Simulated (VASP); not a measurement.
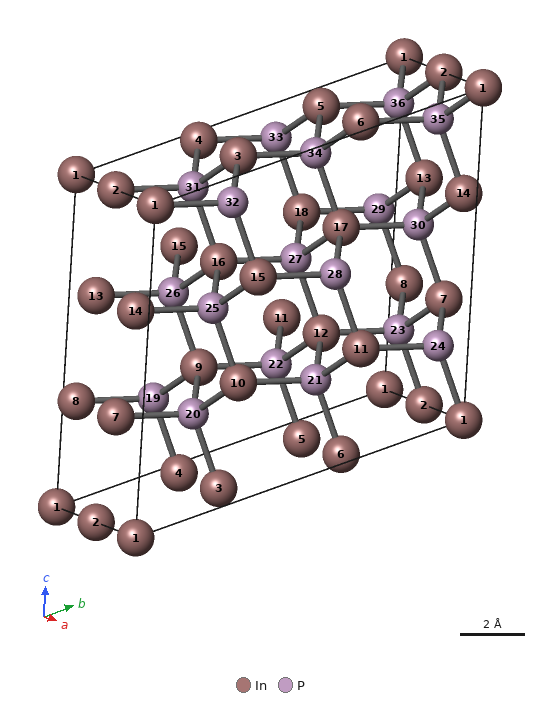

*The structure as given in the input (ball-and-stick view of the reduced cell, seen slightly off an axis; atoms are numbered from 1 in the order of the input). An atom can appear more than once, as a periodic image.*

InP: single-point calculation (part 1 of 2)

- system: InP (F-43m, 36 atoms in the cell)
- method: Kohn-Sham DFT of a periodic cell, LDA, VASP PAW LDA potentials, recommended, no spin polarisation (VASP 6.6.1)

The structure derives from an entry of the Crystallography Open Database. It belongs to a series of runs on one base structure; here: grid = ENCUT=400 dk=0.9 cell=3x3x2 ISMEAR=0 SIGMA=0.05 LREAL=Auto EDIFF=1e-06.

INCAR:
```
  ALGO = Fast
  EDIFF = 1E-6
  ENCUT = 400
  GGA = CA
  ISIF = 2
  ISMEAR = 0
  KPAR = 2
  LASPH = T
  LCHARG = F
  LREAL = Auto
  LWAVE = F
  NBANDS = 174
  NCORE = 1
  NELM = 120
  PREC = Accurate
  SIGMA = 0.05
```

KPOINTS:
```
k-points
0
Gamma
  1 1 2
```

POSCAR:
```
InP
1.0
    0.0000000000      8.7915000000      8.7915000000
    8.7915000000      0.0000000000      8.7915000000
    5.8610000000      5.8610000000      0.0000000000
In P
18 18
Direct
    0.0000000000      0.0000000000      0.0000000000
    0.0000000000      0.0000000000      0.5000000000
    0.0000000000      0.3333333333      0.0000000000
    0.0000000000      0.3333333333      0.5000000000
    0.0000000000      0.6666666667      0.0000000000
    0.0000000000      0.6666666667      0.5000000000
    0.3333333333      0.0000000000      0.0000000000
    0.3333333333      0.0000000000      0.5000000000
    0.3333333333      0.3333333333      0.0000000000
    0.3333333333      0.3333333333      0.5000000000
    0.3333333333      0.6666666667      0.0000000000
    0.3333333333      0.6666666667      0.5000000000
    0.6666666667      0.0000000000      0.0000000000
    0.6666666667      0.0000000000      0.5000000000
    0.6666666667      0.3333333333      0.0000000000
    0.6666666667      0.3333333333      0.5000000000
    0.6666666667      0.6666666667      0.0000000000
    0.6666666667      0.6666666667      0.5000000000
    0.2500000000      0.2500000000      0.3750000000
    0.2500000000      0.2500000000      0.8750000000
    0.2500000000      0.5833333333      0.3750000000
    0.2500000000      0.5833333333      0.8750000000
    0.2500000000      0.9166666667      0.3750000000
    0.2500000000      0.9166666667      0.8750000000
    0.5833333333      0.2500000000      0.3750000000
    0.5833333333      0.2500000000      0.8750000000
    0.5833333333      0.5833333333      0.3750000000
    0.5833333333      0.5833333333      0.8750000000
    0.5833333333      0.9166666667      0.3750000000
    0.5833333333      0.9166666667      0.8750000000
    0.9166666667      0.2500000000      0.3750000000
    0.9166666667      0.2500000000      0.8750000000
    0.9166666667      0.5833333333      0.3750000000
    0.9166666667      0.5833333333      0.8750000000
    0.9166666667      0.9166666667      0.3750000000
    0.9166666667      0.9166666667      0.8750000000
```

Launched with:
```bash
cat potpaw_LDA.64/In_d/POTCAR potpaw_LDA.64/P/POTCAR > POTCAR
mpirun -np 4 vasp_std > vasp.out
```

OSZICAR:
```
N       E                     dE             d eps       ncg     rms          rms(c)
DAV:   1     0.360475211435E+04    0.36048E+04   -0.12007E+05   696   0.181E+03
DAV:   2     0.508716431517E+03   -0.30960E+04   -0.30714E+04   696   0.540E+02
DAV:   3    -0.109189682423E+03   -0.61791E+03   -0.59734E+03   774   0.249E+02
DAV:   4    -0.175872425893E+03   -0.66683E+02   -0.66025E+02   832   0.733E+01
DAV:   5    -0.178537013135E+03   -0.26646E+01   -0.26532E+01   936   0.135E+01    0.279E+01
RMM:   6    -0.170358228222E+03    0.81788E+01   -0.18943E+01   754   0.108E+01    0.151E+01
RMM:   7    -0.170104658057E+03    0.25357E+00   -0.21883E+01   863   0.668E+00    0.486E+00
RMM:   8    -0.169667971570E+03    0.43669E+00   -0.24985E+00   774   0.644E+00    0.251E+00
RMM:   9    -0.169687431490E+03   -0.19460E-01   -0.72829E-01   931   0.253E+00    0.141E+00
RMM:  10    -0.169701870219E+03   -0.14439E-01   -0.19376E-01   926   0.136E+00    0.573E-01
RMM:  11    -0.169702406528E+03   -0.53631E-03   -0.54171E-02   985   0.617E-01    0.574E-01
RMM:  12    -0.169703998055E+03   -0.15915E-02   -0.13905E-02  1134   0.303E-01    0.682E-01
RMM:  13    -0.169703468074E+03    0.52998E-03   -0.25198E-03  1038   0.117E-01    0.111E+00
RMM:  14    -0.169701757035E+03    0.17110E-02   -0.74930E-03   995   0.214E-01    0.662E-01
RMM:  15    -0.169701811645E+03   -0.54609E-04   -0.17214E-03   876   0.680E-02    0.354E-01
RMM:  16    -0.169701821935E+03   -0.10290E-04   -0.23026E-04  1033   0.487E-02    0.433E-01
RMM:  17    -0.169701833644E+03   -0.11709E-04   -0.10770E-04   856   0.199E-02    0.401E-01
RMM:  18    -0.169701855391E+03   -0.21747E-04   -0.85356E-05   893   0.205E-02    0.573E-02
RMM:  19    -0.169701828367E+03    0.27023E-04   -0.78268E-05   801   0.136E-02    0.770E-02
RMM:  20    -0.169701827762E+03    0.60509E-06   -0.16805E-05   659   0.845E-03    0.502E-02
RMM:  21    -0.169701827893E+03   -0.13038E-06   -0.33229E-06   524   0.617E-03
   1 F= -.16970183E+03 E0= -.16970183E+03  d E =-.616889E-11
```

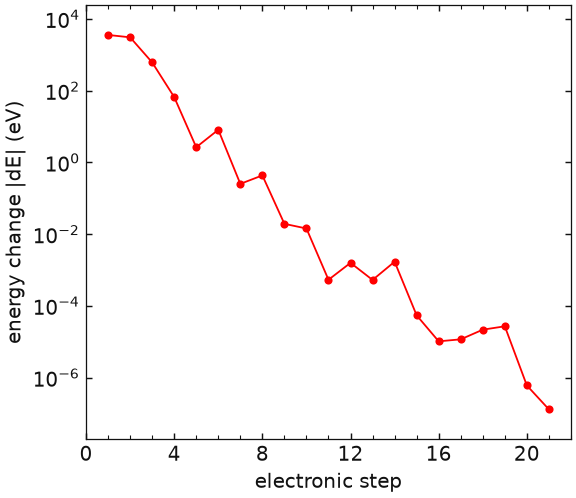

*Convergence of the self-consistent field: energy change |dE| against the electronic step.*

It takes 21 electronic steps. The density is held fixed in the first few steps, and dE rises again when its update begins.

Parts of OUTCAR:
```
EDIFF = 1E-6
   ENCUT = 400
   GGA = CA
   ISIF = 2
   ISMEAR = 0
   LASPH = T
   LREAL = Auto
   NELM = 120
   PREC = Accurate

 Found      2 irreducible k-points:

 Following reciprocal coordinates:
            Coordinates               Weight
  0.000000  0.000000  0.000000      1.000000
  0.000000  0.000000  0.500000      1.000000
   k-points           NKPTS =      2   k-points in BZ     NKDIM =      2   number of bands    NBANDS=    174
   number of dos      NEDOS =    301   number of ions     NIONS =     36
   total plane-waves  NPLWV = 381024
   dimension x,y,z NGX =    84 NGY =   84 NGZ =   54
   dimension x,y,z NGXF=   168 NGYF=  168 NGZF=  108
   ions per type =              18  18
   NGX,Y,Z   is equivalent  to a cutoff of  11.23, 11.23, 10.83 a.u.
   NGXF,Y,Z  is equivalent  to a cutoff of  22.46, 22.46, 21.66 a.u.
 SYSTEM =  unknown system
   PREC   = accura    normal or accurate (medium, high low for compatibility)
   ISTART =      0    job   : 0-new  1-cont  2-samecut
   ICHARG =      2    charge: 1-file 2-atom 10-const
   ISPIN  =      1    spin polarized calculation?
   LNONCOLLINEAR =      F non collinear calculations
   LSORBIT =      F    spin-orbit coupling
   LASPH  =      T    aspherical Exc in radial PAW
   ENCUT  =  400.0 eV  29.40 Ry    5.42 a.u.  20.28 20.28 13.52*2*pi/ulx,y,z
   NELM   =    120;   NELMIN=  2; NELMDL= -5     # of ELM steps
   EDIFF  = 0.1E-05   stopping-criterion for ELM
   LREAL  =      T    real-space projection
   EDIFFG = 0.1E-04   stopping-criterion for IOM
   NSW    =      0    number of steps for IOM
   IBRION =     -1    ionic relax: 0-MD 1-quasi-New 2-CG
   NFREE  =      0    steps in history (QN), initial steepest desc. (CG)
   ISIF   =      2    stress and relaxation
   ISYM   =      2    0-nonsym 1-usesym 2-fastsym
   POTIM  = 0.5000    time-step for ionic-motion
   TEBEG  =    0.0;   TEEND  =   0.0 temperature during run
   PSTRESS=    0.0 pullay stress
   NELECT =     324.0000    total number of electrons
   NUPDOWN=      -1.0000    fix difference up-down
   EMIN   =  10.00;   EMAX   =-10.00  energy-range for DOS
   EFERMI =   0.00;   METHOD = LEGACY
   ISMEAR =     0;   SIGMA  =   0.05  broadening in eV -4-tet -1-fermi 0-gaus
   EFERMI_NEDOS =   21; number of points for ismear=-14 and -15
   IALGO  =     68    algorithm
   IMIX   =      4    mixing-type and parameters
     AMIX     =   0.40;   BMIX     =  1.00
     AMIX_MAG =   1.60;   BMIX_MAG =  1.00
  volume/ion in A,a.u.               =      25.17       169.83
  Fermi-wavevector in a.u.,A,eV,Ry     =   1.162021  2.195901 18.371846  1.350293
  Thomas-Fermi vector in A             =   2.298587
   LORBIT       =      0    0 simple, 1 ext, 2 COOP (PROOUT), +10 PAW based schemes
   GGA     = CA    functional components
   LHFCALC =     F    Hartree Fock is set to
   AEXX    =    0.0000 exact exchange contribution
   IVDW    =     0    specifies the selected vdW correction
   LEPSILON=     F    determine dielectric tensor
   LRPA    =     F    only Hartree local field effects (RPA)
 non-spin polarized calculation
 RMM-DIIS sequential band-by-band and
 Gauss-broadening in eV      SIGMA  =   0.05
  energy-cutoff  :      400.00
  volume of cell :      906.00
 maximum number of plane-waves:     16517
 NGX is ok and might be reduce to    84
   NGX = 41   NGY = 41   NGZ = 27

 number of electron     323.9999991 magnetization

 Free energy of the ion-electron system (eV)
  ---------------------------------------------------
  ext. energy  EPLUGINS =         0.00000000
  ---------------------------------------------------
  free energy    TOTEN  =      -169.70182789 eV

  energy without entropy =     -169.70182789  energy(sigma->0) =     -169.70182789

 E-fermi :   5.3231     XC(G=0):  -9.5938     alpha+bet :-11.0545

 val. band max:        5.0836803438   @ k =   0.0000   0.0000   0.0000
 cond. band min:       5.5594228780   @ k =   0.0000   0.0000   0.0000
 fundamental gap:      0.4757425342
 Fermi energy:         5.3230649060

 k-point     1 :       0.0000    0.0000    0.0000
  band No.  band energies     occupation
      1      -9.3448      2.00000
      2      -9.3448      2.00000
      3      -9.3448      2.00000
      4      -9.3448      2.00000
      5      -9.3280      2.00000
      6      -9.3280      2.00000
      7      -9.3235      2.00000
      8      -9.3235      2.00000
      9      -9.3221      2.00000
     10      -9.3221      2.00000
     11      -9.3058      2.00000
     12      -9.2960      2.00000
     13      -9.2960      2.00000
     14      -9.2737      2.00000
     15      -9.2737      2.00000
     16      -9.2737      2.00000
     17      -9.2737      2.00000
     18      -9.1920      2.00000
     19      -9.1860      2.00000
     20      -9.1838      2.00000
     21      -9.1581      2.00000
     22      -9.1581      2.00000
     23      -9.1581      2.00000
     24      -9.1581      2.00000
     25      -9.1532      2.00000
     26      -9.1532      2.00000
     27      -9.1532      2.00000
     28      -9.1532      2.00000
     29      -9.1456      2.00000
     30      -9.1456      2.00000
     31      -9.1455      2.00000
     32      -9.1444      2.00000
     33      -9.1373      2.00000
     34      -9.1373      2.00000
     35      -9.1347      2.00000
     36      -9.1347      2.00000
     37      -9.1264      2.00000
     38      -9.1264      2.00000
     39      -9.1109      2.00000
     40      -9.1109      2.00000
     41      -9.1088      2.00000
     42      -9.1088      2.00000
     43      -9.1079      2.00000
     44      -9.1079      2.00000
     45      -9.1076      2.00000
     46      -9.1076      2.00000
     47      -9.1076      2.00000
     48      -9.1076      2.00000
     49      -9.1041      2.00000
     50      -9.1041      2.00000
     51      -9.0929      2.00000
     52      -9.0929      2.00000
     53      -9.0929      2.00000
     54      -9.0929      2.00000
     55      -9.0748      2.00000
     56      -9.0748      2.00000
     57      -9.0722      2.00000
     58      -9.0722      2.00000
     59      -9.0722      2.00000
     60      -9.0722      2.00000
     61      -9.0510      2.00000
     62      -9.0510      2.00000
     63      -9.0485      2.00000
     64      -9.0485      2.00000
     65      -9.0370      2.00000
     66      -9.0352      2.00000
     67      -9.0312      2.00000
     68      -9.0312      2.00000
     69      -9.0300      2.00000
     70      -9.0300      2.00000
     71      -9.0300      2.00000
     72      -9.0300      2.00000
     73      -9.0300      2.00000
     74      -9.0300      2.00000
     75      -9.0277      2.00000
     76      -9.0277      2.00000
     77      -9.0277      2.00000
     78      -9.0277      2.00000
     79      -9.0237      2.00000
     80      -9.0234      2.00000
     81      -9.0234      2.00000
     82      -9.0230      2.00000
     83      -9.0230      2.00000
     84      -9.0230      2.00000
     85      -9.0094      2.00000
     86      -9.0094      2.00000
     87      -9.0094      2.00000
     88      -9.0094      2.00000
     89      -9.0084      2.00000
     90      -9.0084      2.00000
     91      -6.4773      2.00000
     92      -5.3391      2.00000
     93      -5.3391      2.00000
     94      -5.3391      2.00000
     95      -5.3391      2.00000
     96      -4.9531      2.00000
     97      -4.9531      2.00000
     98      -4.8216      2.00000
     99      -4.8216      2.00000
    100      -4.7195      2.00000
    101      -4.2732      2.00000
    102      -4.2732      2.00000
    103      -4.2732      2.00000
    104      -4.2732      2.00000
    105      -4.1905      2.00000
    106      -4.1905      2.00000
    107      -4.1885      2.00000
    108      -4.1885      2.00000
    109      -0.7825      2.00000
    110      -0.5817      2.00000
    111      -0.5817      2.00000
    112      -0.5380      2.00000
    113      -0.5380      2.00000
    114      -0.4568      2.00000
    115      -0.4568      2.00000
    116      -0.4568      2.00000
    117      -0.4568      2.00000
    118      -0.1346      2.00000
    119      -0.1346      2.00000
    120       0.4007      2.00000
    121       0.4007      2.00000
    122       0.4007      2.00000
    123       0.4007      2.00000
    124       0.5171      2.00000
    125       0.5171      2.00000
    126       1.5935      2.00000
    127       1.5935      2.00000
    128       1.8912      2.00000
    129       1.8912      2.00000
    130       2.2078      2.00000
    131       2.2078      2.00000
    132       2.2078      2.00000
    133       2.2078      2.00000
    134       2.6522      2.00000
    135       2.6522      2.00000
    136       2.9365      2.00000
    137       2.9365      2.00000
    138       2.9817      2.00000
    139       2.9817      2.00000
    140       2.9817      2.00000
    141       2.9817      2.00000
    142       3.1297      2.00000
    143       3.1297      2.00000
    144       3.1315      2.00000
    145       3.1315      2.00000
    146       3.3659      2.00000
    147       3.3659      2.00000
    148       4.0381      2.00000
    149       4.0381      2.00000
    150       4.0823      2.00000
    151       4.0843      2.00000
    152       4.2771      2.00000
    153       4.2771      2.00000
    154       4.2771      2.00000
    155       4.2771      2.00000
    156       4.2805      2.00000
    157       4.2805      2.00000
    158       4.2805      2.00000
    159       4.2805      2.00000
    160       5.0764      2.00000
    161       5.0832      2.00000
    162       5.0837      2.00000
    163       5.5594      0.00000
    164       6.3482      0.00000
    165       6.5237      0.00000
    166       6.5237      0.00000
    167       6.5237      0.00000
    168       6.5240      0.00000
    169       6.9095      0.00000
    170       6.9157      0.00000
    171       7.1115      0.00000
    172       7.1131      0.00000
    173       7.1211      0.00000
    174       7.5203      0.00000
```
